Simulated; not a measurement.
## V_Ga (−2) in a 72-atom cell of GaN (P6_3mc)

Wanted: the geometry of V_Ga at charge −2 in GaN (P6_3mc), and the states that it brings. We take a cell of 72 host atoms with 1 Ga taken out.

Method: plane-wave PAW DFT, r2SCAN; relaxation and single points of a defect supercell at fixed charge in a uniform background.

## 1. The structure

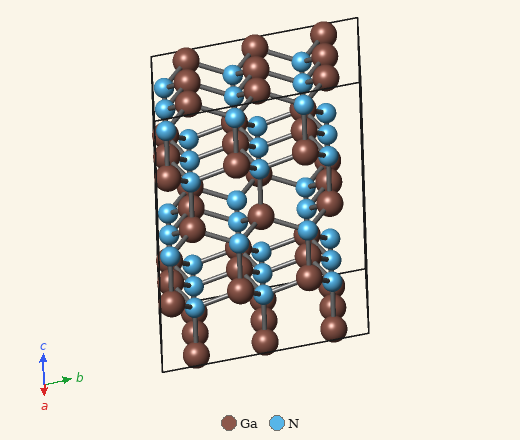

Start, viewed slightly off an axis; gallium brown, nitrogen blue. Some periodic images of atoms are drawn too.

The cell holds 71 atoms: 35 Ga and 36 N. Its edges and angles: a = 9.550 Å, b = 9.550 Å, c = 10.368 Å, α = 90.0°, β = 90.0°, γ = 120.0°. It derives from GaN (space group P6_3mc). Nearest the centre at fractional (0.444, 0.556, 0.500): N11 at 1.95 Å, N42 at 1.95 Å, N34 at 1.95 Å, N39 at 1.95 Å, Ga44 at 3.18 Å, Ga13 at 3.18 Å, Ga36 at 3.18 Å, Ga9 at 3.18 Å. The cell carries charge −2.

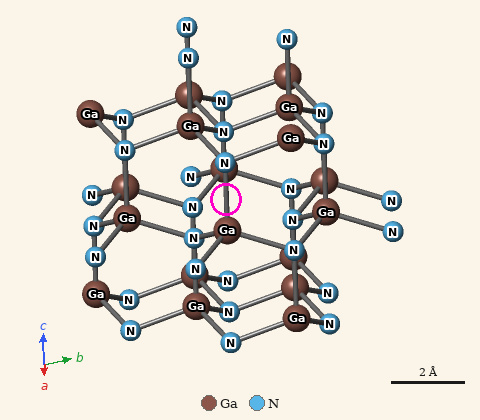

The atoms within 5 Å of the centre. A ring marks the centre wherever it is empty.

As a file:

```xyz
71
Lattice="9.5498 0.0000 0.0000 -4.7749 8.2704 0.0000 0.0000 0.0000 10.3677" Properties=species:S:1:pos:R:3 pbc="T T T"
Ga    1.5916    0.9189    2.5873
Ga    0.0000    1.8379    5.1792
N     1.5916    0.9189    4.5405
N     0.0000    1.8379    1.9486
Ga    1.5916    0.9189    7.7711
Ga    0.0000    1.8379   10.3630
N     1.5916    0.9189    9.7243
N     0.0000    1.8379    7.1324
Ga    0.0000    3.6757    2.5873
Ga   -1.5916    4.5947    5.1792
N     0.0000    3.6757    4.5405
N    -1.5916    4.5947    1.9486
Ga    0.0000    3.6757    7.7711
Ga   -1.5916    4.5947   10.3630
N     0.0000    3.6757    9.7243
N    -1.5916    4.5947    7.1324
Ga   -1.5916    6.4325    2.5873
Ga   -3.1833    7.3515    5.1792
N    -1.5916    6.4325    4.5405
N    -3.1833    7.3515    1.9486
Ga   -1.5916    6.4325    7.7711
Ga   -3.1833    7.3515   10.3630
N    -1.5916    6.4325    9.7243
N    -3.1833    7.3515    7.1324
Ga    4.7749    0.9189    2.5873
Ga    3.1833    1.8379    5.1792
N     4.7749    0.9189    4.5405
N     3.1833    1.8379    1.9486
Ga    4.7749    0.9189    7.7711
Ga    3.1833    1.8379   10.3630
N     4.7749    0.9189    9.7243
N     3.1833    1.8379    7.1324
Ga    3.1833    3.6757    2.5873
N     3.1833    3.6757    4.5405
N     1.5916    4.5947    1.9486
Ga    3.1833    3.6757    7.7711
Ga    1.5916    4.5947   10.3630
N     3.1833    3.6757    9.7243
N     1.5916    4.5947    7.1324
Ga    1.5916    6.4325    2.5873
Ga    0.0000    7.3515    5.1792
N     1.5916    6.4325    4.5405
N     0.0000    7.3515    1.9486
Ga    1.5916    6.4325    7.7711
Ga    0.0000    7.3515   10.3630
N     1.5916    6.4325    9.7243
N     0.0000    7.3515    7.1324
Ga    7.9582    0.9189    2.5873
Ga    6.3665    1.8379    5.1792
N     7.9582    0.9189    4.5405
N     6.3665    1.8379    1.9486
Ga    7.9582    0.9189    7.7711
Ga    6.3665    1.8379   10.3630
N     7.9582    0.9189    9.7243
N     6.3665    1.8379    7.1324
Ga    6.3665    3.6757    2.5873
Ga    4.7749    4.5947    5.1792
N     6.3665    3.6757    4.5405
N     4.7749    4.5947    1.9486
Ga    6.3665    3.6757    7.7711
Ga    4.7749    4.5947   10.3630
N     6.3665    3.6757    9.7243
N     4.7749    4.5947    7.1324
Ga    4.7749    6.4325    2.5873
Ga    3.1833    7.3515    5.1792
N     4.7749    6.4325    4.5405
N     3.1833    7.3515    1.9486
Ga    4.7749    6.4325    7.7711
Ga    3.1833    7.3515   10.3630
N     4.7749    6.4325    9.7243
N     3.1833    7.3515    7.1324
```

Screening for the image-charge correction: ε∞ = (5.83, 5.83, 6.02), ε0 = (10.10, 10.10, 11.19), computed on the host (DFPT, PBEsol, on the r2SCAN cell), and a cell off the functional's own equilibrium shifts the ionic part.

The cell's shortest repeat is 9.5 Å.

The run is spin-polarised, with the moment locked to 1 μB.

## 2. Relaxing the atoms, r2SCAN

Each atom starts 0.05 Å or so off its site in a random direction: a symmetric start keeps its symmetry, and would miss off-centre moves and Jahn–Teller distortions. Forces are taken at one point at (¼, ¼, ¼). The cell holds 2 electrons more than the neutral one, with a uniform background that keeps it neutral on the whole. The electron count is odd, so at least one spin is unpaired; this run locks the moment at 1 μB.

File qm2_M1.relax/input.yaml:

```yaml
crystal:
  lattice:
    - [3.18327254, 0.0, 0.0]
    - [-1.59163627, 2.75679489, 0.0]
    - [0.0, 0.0, 5.18383161]
  atoms:
    - { symbol: Ga, position: [0.66666667, 0.33333333, 0.49910624] }
    - { symbol: Ga, position: [0.33333333, 0.66666667, 0.99910624] }
    - { symbol: "N", position: [0.66666667, 0.33333333, 0.87589376] }
    - { symbol: "N", position: [0.33333333, 0.66666667, 0.37589376] }
  supercell: [3, 3, 2]
  defects: [{ vacancy: 33 }]
total_charge: -2
basis:
  ecutwfc: 500
  xc_grid: 2
hamiltonian:
  xc: r2scan
  pseudopotentials: { kind: paw, paw: { folder: soft_1 } }
kpoints:
  mp_grid: { grid: [1, 1, 1], shift: [0.25, 0.25, 0.25] }
magnetization:
  spin_polarized: true
  initial_magnetization: 1
  spin_locking: { lock_magnetization: hard }
scf:
  occupations: { method: fixed }
  max_iter: 100
output:
  forces: true
  charged_corrections: { epsilon: [5.83, 5.83, 6.02], static_epsilon: [10.1, 10.1, 11.19] }
relax:
  f_tol: 0.02
  max_steps: 80
  random_displacement: { amplitude: 0.05, seed: 3551 }
checkpoint:
  write: "../qm2_M1.relax.run"
  compress: false
  write_wavefunctions: true
  write_every: 100000
```

Run with:

```
$ dft run input.yaml --threads 8 --pin off --max-ram 15073MiB --backend cpu --events-out ev --progress --plain --runs-dir out
```

Numbers of over 12 decimals in the logs are rounded to 6 here.

The log of the run:

```text
[... repeated set-up lines and file paths are left out, and long positions are rounded to six places ...]
Warning: This run holds its total moment fixed (magnetization.spin_locking.lock_magnetization: hard) and mixes its density by anderson or broyden (scf.mixing.algorithm, typed or taken by auto). [...]
Engine: dft, aarch64-unknown-linux-gnu
Pseudopotentials: kind: paw
Pseudopotential: Ga, paw, valence charge 13, recommended cutoff 500 eV (meta_gga), soft_1/Ga.paw
Pseudopotential: N, paw, valence charge 5, recommended cutoff 500 eV (meta_gga), soft_1/N.paw
Functional definition: r2SCAN
  parameter k0 = 0.174
  parameter k1 = 0.065
  parameter a1 = 4.9479
  exchange = r2scan_x(k0 = k0, k1 = k1, a1 = a1)
  correlation = r2scan_c
Crystal: 71 atoms, lattice volume = 818.845 Å³
Basis set: ecut = 500 eV, 20899 PW (Γ), exchange–correlation on 144×144×160 points (8 copies of the dense FFT grid, shifted against one another)
Bands: 390, of which v1, the nominal top of the filled ones, is band 319 counted from 1 (318 counted from 0)
Symmetry: 1 space group operations
k-points: 1
Non-local potential: Ga, projectors of the file, l = 0: 2, l = 1: 2, l = 2: 3, l = 3: 1
Non-local potential: N, projectors of the file, l = 0: 2, l = 1: 2, l = 2: 1
PAW form: soft (Blöchl's): semilocal exchange-correlation on the pseudo side does not see the compensation charge
PAW frozen core: Ga, regenerated for the run's functional (the file was generated under x = pbe(κ = 0.804, μ = 0.219515), c = pbe(β = 0.066725))
PAW frozen core: N, regenerated for the run's functional (the file was generated under x = pbe(κ = 0.804, μ = 0.219515), c = pbe(β = 0.066725))
PAW one-centre angular grid: Ga, 590 points (default); XC on 160 Gauss nodes
PAW one-centre angular grid: N, 302 points (default); XC on 160 Gauss nodes
Initial density: superposition of atomic densities (chi_scale 0.1, normalization cell, long waves kept (reshape's long-wave potential 0.25 eV rms))
Starting moments: Σ|m| = 1 μB on 71 of 71 sites
Initial wavefunctions: pseudopotential atomic-orbital guess
Functional: x = r2scan, c = r2scan; τ floored in thin density (d = 2e-4 eV/Å³)
SCF iter   1: F=—  HF=-146543.871606 eV  |F-HF|=—  |Δ(HF+E_count)|=         —  Δρ=5.35e-2 (↑5.24e-2 ↓5.35e-2)  dr2=7.94e1  dr2_τ=2.51e0  dr2_m=2.40e-1  M=1.000 μB ∫|m|=1.078 μB  β_m=1.20  ethr=3.10e-3  ⟨swp⟩=4.0  Hψ=2064  notcnv=0  defer=134
preconditioner: auto → Resta (q_TF=auto, 2.616 Å⁻¹)  ε∞=4.5  [insulator: Δε(μ)=0.217 eV  Ē_g=17.507 eV  n_scr=236 (ndim 8)  ℏωp=32.8 eV  f_vac=0.000  ε∞_Penn≈4.5]
spin=Collinear: Resta preconditioning applied to the charge; magnetization (m = ρ↑ − ρ↓) channel mixes plain (no charge-response kernel on spin).
SCF iter   2: F=—  HF=-146532.449261 eV  |F-HF|=—  |Δ(HF+E_count)|=    1.14e1  Δρ=3.39e-2 (↑3.39e-2 ↓3.36e-2)  dr2=2.82e1  dr2_τ=1.22e-1  dr2_m=4.75e-3  M=1.000 μB ∫|m|=1.223 μB  β_m=1.20  ethr=3.10e-3  ⟨swp⟩=2.0  Hψ=1483  notcnv=0  defer=135  κ⁻¹=1.0e0(r=1)
SCF iter   3: F=—  HF=-146531.168304 eV  |F-HF|=—  |Δ(HF+E_count)|=    1.28e0  Δρ=1.69e-2 (↑1.62e-2 ↓1.69e-2)  dr2=4.83e0  dr2_τ=3.28e-2  dr2_m=2.85e-2  M=1.000 μB ∫|m|=1.314 μB  β_m=1.20  ethr=3.10e-3  ⟨swp⟩=2.0  Hψ=1283  notcnv=0  defer=136  κ⁻¹=8.6e-2(r=2)
SCF iter   4: F=—  HF=-146531.487172 eV  |F-HF|=—  |Δ(HF+E_count)|=   3.19e-1  Δρ=1.08e-2 (↑9.84e-3 ↓1.08e-2)  dr2=2.16e0  dr2_τ=1.82e-2  dr2_m=3.06e-2  M=1.000 μB ∫|m|=1.302 μB  β_m=1.20  ethr=7.58e-4  ⟨swp⟩=2.0  Hψ=1153  notcnv=0  defer=136  κ⁻¹=1.1e-2(r=3)
SCF iter   5: F=—  HF=-146531.350319 eV  |F-HF|=—  |Δ(HF+E_count)|=   1.37e-1  Δρ=4.22e-3 (↑4.22e-3 ↓4.20e-3)  dr2=3.98e-1  dr2_τ=9.71e-3  dr2_m=2.63e-2  M=1.000 μB ∫|m|=1.249 μB  β_m=1.20  ethr=3.39e-4  ⟨swp⟩=2.5  Hψ=1228  notcnv=0  defer=139  κ⁻¹=7.6e-3(r=4)
SCF iter   6: F=—  HF=-146531.468448 eV  |F-HF|=—  |Δ(HF+E_count)|=   1.18e-1  Δρ=8.85e-3 (↑2.21e-3 ↓8.85e-3)  dr2=1.03e0  dr2_τ=1.82e-2  dr2_m=1.50e-1  M=1.000 μB ∫|m|=1.297 μB  β_m=1.20  ethr=6.25e-5  ⟨swp⟩=2.0  Hψ=1327  notcnv=0  defer=139  κ⁻¹=1.1e-3(r=5)
SCF iter   7: F=—  HF=-146531.484142 eV  |F-HF|=—  |Δ(HF+E_count)|=   1.57e-2  Δρ=3.89e-3 (↑1.72e-3 ↓3.89e-3)  dr2=2.32e-1  dr2_τ=3.28e-3  dr2_m=2.41e-2  M=1.000 μB ∫|m|=1.254 μB  β_m=1.20  ethr=6.25e-5  ⟨swp⟩=3.0  Hψ=1231  notcnv=0  defer=139  κ⁻¹=3.5e-4(r=6)
SCF iter   8: F=—  HF=-146531.491370 eV  |F-HF|=—  |Δ(HF+E_count)|=   7.23e-3  Δρ=1.37e-3 (↑1.29e-3 ↓1.37e-3)  dr2=2.84e-2  dr2_τ=2.41e-4  dr2_m=1.94e-4  M=1.000 μB ∫|m|=1.249 μB  β_m=1.20  ethr=3.64e-5  ⟨swp⟩=2.0  Hψ=1427  notcnv=0  defer=139  κ⁻¹=2.7e-4(r=7)
SCF iter   9: F=—  HF=-146531.507996 eV  |F-HF|=—  |Δ(HF+E_count)|=   1.66e-2  Δρ=1.05e-3 (↑8.14e-4 ↓1.05e-3)  dr2=1.57e-2  dr2_τ=1.93e-4  dr2_m=1.09e-3  M=1.000 μB ∫|m|=1.255 μB  β_m=1.20  ethr=4.46e-6  ⟨swp⟩=2.0  Hψ=1227  notcnv=0  defer=139  κ⁻¹=1.0e-4(r=8)
SCF iter  10: F=—  HF=-146531.512745 eV  |F-HF|=—  |Δ(HF+E_count)|=   4.75e-3  Δρ=7.95e-4 (↑4.84e-4 ↓7.95e-4)  dr2=9.01e-3  dr2_τ=1.10e-4  dr2_m=7.75e-4  M=1.000 μB ∫|m|=1.253 μB  β_m=1.20  ethr=2.47e-6  ⟨swp⟩=2.0  Hψ=1227  notcnv=0  defer=139  κ⁻¹=7.2e-5(r=8)
SCF iter  11: F=—  HF=-146531.514641 eV  |F-HF|=—  |Δ(HF+E_count)|=   1.90e-3  Δρ=5.22e-4 (↑1.85e-4 ↓5.22e-4)  dr2=3.42e-3  dr2_τ=7.35e-5  dr2_m=5.37e-4  M=1.000 μB ∫|m|=1.251 μB  β_m=1.20  ethr=1.41e-6  ⟨swp⟩=2.5  Hψ=1228  notcnv=0  defer=139  κ⁻¹=1.5e-4(r=8)
SCF iter  12: F=—  HF=-146531.514828 eV  |F-HF|=—  |Δ(HF+E_count)|=   1.87e-4  Δρ=3.52e-4 (↑1.09e-4 ↓3.52e-4)  dr2=1.76e-3  dr2_τ=2.63e-5  dr2_m=2.03e-4  M=1.000 μB ∫|m|=1.251 μB  β_m=1.20  ethr=5.37e-7  ⟨swp⟩=2.5  Hψ=1226  notcnv=0  defer=139  κ⁻¹=6.0e-5(r=8)
SCF iter  13: F=—  HF=-146531.514802 eV  |F-HF|=—  |Δ(HF+E_count)|=   2.59e-5  Δρ=2.15e-4 (↑7.89e-5 ↓2.15e-4)  dr2=6.85e-4  dr2_τ=9.78e-6  dr2_m=7.53e-5  M=1.000 μB ∫|m|=1.251 μB  β_m=1.20  ethr=2.76e-7  ⟨swp⟩=2.0  Hψ=1223  notcnv=0  defer=139  κ⁻¹=5.4e-5(r=8)
SCF iter  14: F=—  HF=-146531.514799 eV  |F-HF|=—  |Δ(HF+E_count)|=   2.46e-6  Δρ=9.31e-5 (↑4.53e-5 ↓9.31e-5)  dr2=1.24e-4  dr2_τ=1.84e-6  dr2_m=1.24e-5  M=1.000 μB ∫|m|=1.251 μB  β_m=1.20  ethr=1.07e-7  ⟨swp⟩=2.5  Hψ=1288  notcnv=0  defer=139  κ⁻¹=1.4e-5(r=8)
SCF iter  15: F=—  HF=-146531.514852 eV  |F-HF|=—  |Δ(HF+E_count)|=   5.24e-5  Δρ=3.47e-5 (↑2.79e-5 ↓3.47e-5)  dr2=1.61e-5  dr2_τ=2.60e-7  dr2_m=9.54e-7  M=1.000 μB ∫|m|=1.251 μB  β_m=1.20  ethr=1.94e-8  ⟨swp⟩=2.5  Hψ=1224  notcnv=0  defer=139  κ⁻¹=2.0e-5(r=8)
[...]
SCF iter   6: F=—  HF=-146534.131736 eV  |F-HF|=—  |Δ(HF+E_count)|=   2.47e-6  Δρ=1.53e-5 (↑9.64e-6 ↓1.53e-5)  dr2=3.28e-6  dr2_τ=7.53e-8  dr2_m=4.10e-7  M=1.000 μB ∫|m|=1.225 μB  β_m=1.20  ethr=2.64e-9  ⟨swp⟩=2.0  Hψ=1253  notcnv=0  defer=130  κ⁻¹=2.3e-4(r=5)
SCF iter   7: F=—  HF=-146534.131736 eV  |F-HF|=—  |Δ(HF+E_count)|=   6.67e-7  Δρ=1.11e-5 (↑6.67e-6 ↓1.11e-5)  dr2=2.22e-6  dr2_τ=2.91e-8  dr2_m=1.77e-7  M=1.000 μB ∫|m|=1.225 μB  β_m=1.20  ethr=5.15e-10  ⟨swp⟩=2.0  Hψ=1229  notcnv=0  defer=130  κ⁻¹=2.0e-4(r=6)
SCF iter   8: F=—  HF=-146534.131736 eV  |F-HF|=—  |Δ(HF+E_count)|=   3.10e-7  Δρ=4.90e-6 (↑4.57e-6 ↓4.90e-6)  dr2=5.83e-7  dr2_τ=7.24e-9  dr2_m=3.82e-8  M=1.000 μB ∫|m|=1.225 μB  β_m=1.20  ethr=3.49e-10  ⟨swp⟩=2.0  Hψ=1229  notcnv=0  defer=130  κ⁻¹=1.3e-4(r=7)
SCF iter   9: F=—  HF=-146534.131737 eV  |F-HF|=—  |Δ(HF+E_count)|=   2.60e-7  Δρ=3.60e-6 (↑2.86e-6 ↓3.60e-6)  dr2=2.78e-7  dr2_τ=2.43e-9  dr2_m=1.10e-8  M=1.000 μB ∫|m|=1.225 μB  β_m=1.20  ethr=9.15e-11  ⟨swp⟩=2.0  Hψ=1251  notcnv=0  defer=130  κ⁻¹=2.9e-5(r=8)
SCF iter  10: F=—  HF=-146534.131737 eV  |F-HF|=—  |Δ(HF+E_count)|=   5.64e-8  Δρ=1.39e-6 (↑1.07e-6 ↓1.39e-6)  dr2=6.03e-8  dr2_τ=4.88e-10  dr2_m=1.14e-9  M=1.000 μB ∫|m|=1.225 μB  β_m=1.20  ethr=1.57e-11  ⟨swp⟩=2.0  Hψ=2624  notcnv=0  κ⁻¹=6.9e-6(r=8)
SCF iter  11: F=-146534.131737 eV  HF=-146534.131737 eV  |F-HF|=6.02e-9  |Δ(HF+E_count)|=   3.81e-9  Δρ=5.97e-7 (↑3.55e-7 ↓5.97e-7)  dr2=6.63e-9  dr2_τ=7.20e-11  dr2_m=3.90e-10  M=1.000 μB ∫|m|=1.225 μB  ethr=9.46e-12  ⟨swp⟩=3.0  Hψ=1790  notcnv=0
SCF 7 converged in 11 iterations: F = -146534.131737 eV  dr2 = 6.63e-9
relax step   7: F+E_penalty+E_count = -146534.13173681 eV  Δ(F+E_penalty+E_count) = -2.593e-4 eV  max|allowed force component| = 1.655e-2 eV/Å  Δτ_max = 0.0023 Å  (11 SCF iters, accepted)
NSCF: frozen V_eff on 1 k-points
the band table was solved once a step of the walk had ended and its energy, with any forces and stress, was formed, with the checks that follow a solve (2989 applications of the Hamiltonian). They found nothing against the state; [...]
iter 1 solved again at ethr=1.06e-12 eV; its pass at ethr=3.10e-3 eV (dr2=6.74e-9 eV) is discarded
SCF iter   1: F=—  HF=-146534.131737 eV  |F-HF|=—  |Δ(HF+E_count)|=         —  Δρ=5.98e-7 (↑3.57e-7 ↓5.98e-7)  dr2=6.68e-9  dr2_τ=7.21e-11  dr2_m=3.87e-10  M=1.000 μB ∫|m|=1.225 μB  β_m=1.20  ethr=1.06e-12  ⟨swp⟩=2.0  Hψ=2805  notcnv=0
SCF iter   2: F=-146534.131737 eV  HF=-146534.131737 eV  |F-HF|=1.08e-9  |Δ(HF+E_count)|=   4.48e-9  Δρ=5.22e-7 (↑3.17e-7 ↓5.22e-7)  dr2=7.38e-9  dr2_τ=2.81e-11  dr2_m=1.79e-10  M=1.000 μB ∫|m|=1.225 μB  ethr=1.05e-12  ⟨swp⟩=2.0  Hψ=1423  notcnv=0
SCF 8 converged in 2 iterations: F = -146534.131737 eV  dr2 = 7.38e-9
NSCF: frozen V_eff on 1 k-points
the band table was solved once a step of the walk had ended and its energy, with any forces and stress, was formed, with the checks that follow a solve (2237 applications of the Hamiltonian). They found nothing against the state; [...]
SCF converged after 2 iterations
Stability not checked: this state was not tested for a lower state beside it, because the mixer in use, unlike msr1, does not test its closes by its own steps (another_mixer; see scf.mixing.algorithm and scf.lower_state_search)
Magnetization: 1.0000 μB (319.0000 up, 318.0000 down)
Absolute magnetization: 1.2268 μB (∫|ρ↑−ρ↓|, with the PAW one-centre terms)
Spin contamination: 0.0095 ħ² per cell (⟨S²⟩ above its minimum at these occupations)
Per-site moments (μB) at R_I (Å): [(-3.249826407383121e-5, 0.800131), (0.000379127, 0.768371), (0.00147737, 0.799768), [... 68 left out ...]
Free energy (F): -146534.131737 eV
Harris-Foulkes:  -146534.131737 eV  (|F-HF|=1.08e-9)
Internal energy: -146534.131737 eV  (E = F + TS)
E sigma→0 (E₀):  -146534.131737 eV
Fermi energy:    9.898151 (↑ 9.742008, ↓ 9.898151) eV
--- Per-component energies (eV) ---
  E_band       = -724.076994
  E_kinetic    = 8568.413238
  E_local      = -51482.245788  (includes V_loc(G=0)·N_el)
  E_nonlocal   = -1818.294506
  E_hartree    = 32294.094991
  E_xc         = -4132.552255
  E_vxc        = -5011.515662  (∫ρ·V_xc dr)
  E_paw        = -75079.065983  (= ΣΔE_a)
  E_vpaw       = -15842.906205  (= ΣTr[D̂ρ^β])
  E_aug_tail   = 0.000896  (compensation charges beyond the density's cutoff)
  E_vtau       = 274.281471  (kinetic-family band-sum trace: ∫τ·v_τ [+ j·A + Jᵃ·Aᵃ] dr)
  E_ewald      = -54860.560709
  E_core_change = -23.921620  (= ΣΔE_core)
  E_smearing   = -0.000000  (= −TS)
  E_closure    = -0.000000  (closes the sum)
  E_deformation_potential = -35.449280  (in the stress; not in F)
  Σ components = -146534.131737   (vs F -146534.131737, Δ=0.00e0)
--- Forces (eV/Å), atoms counted from 1 ---
  atom   1  Ga    -0.00144445    -0.00072907     0.00351272
  atom   2  Ga    -0.00146114     0.00173551     0.00218911
  [... 6 atoms left out ...]
  atom   9  Ga    -0.00080553    -0.00081983     0.00592470
  [... 1 atom left out ...]
  atom  11  N      0.00188298     0.00058237     0.00099074
  [... 1 atom left out ...]
  atom  13  Ga    -0.00000887     0.00043014    -0.00289019
  [... 19 atoms left out ...]
  atom  33  Ga    -0.00316351     0.00126114     0.00247625
  atom  34  N     -0.00031883     0.00356952    -0.00253816
  [... 1 atom left out ...]
  atom  36  Ga    -0.00074010    -0.00031951    -0.00057012
  [... 2 atoms left out ...]
  atom  39  N      0.00126209     0.00031417     0.00058165
  atom  40  Ga     0.00160026     0.00294037     0.00587296
  [... 1 atom left out ...]
  atom  42  N      0.00205387    -0.00566257     0.00063442
  [... 1 atom left out ...]
  atom  44  Ga     0.00093794    -0.00280762    -0.00488686
  [... 27 atoms left out ...]
  max |Σ_I F_I| component: 4.99e-3 eV/Å
--- Charged-cell corrections in eV (Makov–Payne, q = -2.000 e, ε = [10.100, 10.100, 11.190]) ---
  F (periodic)     = -146534.131737  (uncorrected; the corrections below are reported, never added to it)
  E_corr1          = +0.839508  (monopole, q²α_M/2ε̄L, of the cell on which ε is isotropic)
  F Makov-Payne    = -146533.292229  (F + E_corr1; no measured alignment; for a localised charge, not one spread in a band: unchecked)
  no potential alignment in this run, which stands beside a crystal: run the host's input off dft write-host-input, and read the two finished runs by dft place-levels (neither reads a slab, a wire or a sheet, whose cell leaves a vacuum)
--- Band table (eV) ---
  k-point 0 ↑: bands = ["-7.5179", "-7.3504", "-7.2392", "-7.2140", [... 382 left out ...] "18.2815", "18.3789", "18.4485", "18.6313"]
  k-point 0 ↓: bands = ["-7.5102", "-7.3379", "-7.2312", "-7.2012", [... 382 left out ...] "18.3122", "18.4046", "18.4640", "18.6418"]
--- Relaxed structure (7 steps of the walk, 5 accepted, 0 SCFs on fresh bases) ---
  F+E_penalty+E_count = -146534.13173681 eV   max|allowed force component| = 1.655e-2 eV/Å
  atoms:
    - { symbol: Ga, position: [0.221662, 0.111643, 0.250646] }
    - { symbol: Ga, position: [0.113383, 0.227910, 0.499582] }
    [... 6 atoms left out ...]
    - { symbol: Ga, position: [0.223233, 0.445309, 0.253497] }
    [... 1 atom left out ...]
    - { symbol: N, position: [0.204711, 0.436461, 0.432794] }
    [... 1 atom left out ...]
    - { symbol: Ga, position: [0.227490, 0.447054, 0.746719] }
    [... 19 atoms left out ...]
    - { symbol: Ga, position: [0.553731, 0.445629, 0.249377] }
    - { symbol: N, position: [0.565554, 0.433768, 0.431749] }
    [... 1 atom left out ...]
    - { symbol: Ga, position: [0.552732, 0.446728, 0.748197] }
    [... 2 atoms left out ...]
    - { symbol: N, position: [0.444681, 0.554796, 0.702212] }
    - { symbol: Ga, position: [0.554050, 0.776118, 0.253535] }
    [... 1 atom left out ...]
    - { symbol: N, position: [0.562969, 0.794710, 0.432808] }
    [... 1 atom left out ...]
    - { symbol: Ga, position: [0.552384, 0.771997, 0.746733] }
    [... 27 atoms left out ...]
```

Wall time 5.7 min (8 threads of Arm Neoverse V2, shared host); peak memory 4.9 GiB.

[end of part 1 of 2]

[Logs are printed without paths, hosts, clocks, repeated set-up lines and the standing remarks that a program may print on its own settings, such as how far it seeks lower states.]

[Hosts, paths, dates, database ids (printed as entryN), source tags and the programs' standing remarks are cut or masked in the printed files.]

[A defect's name tells the site on which it was built; relaxed atoms can leave that site.]

[For some hosts the program warned that the k-mesh of the response run may be too coarse for force constants and the static dielectric constant; such warnings are not shown here.]
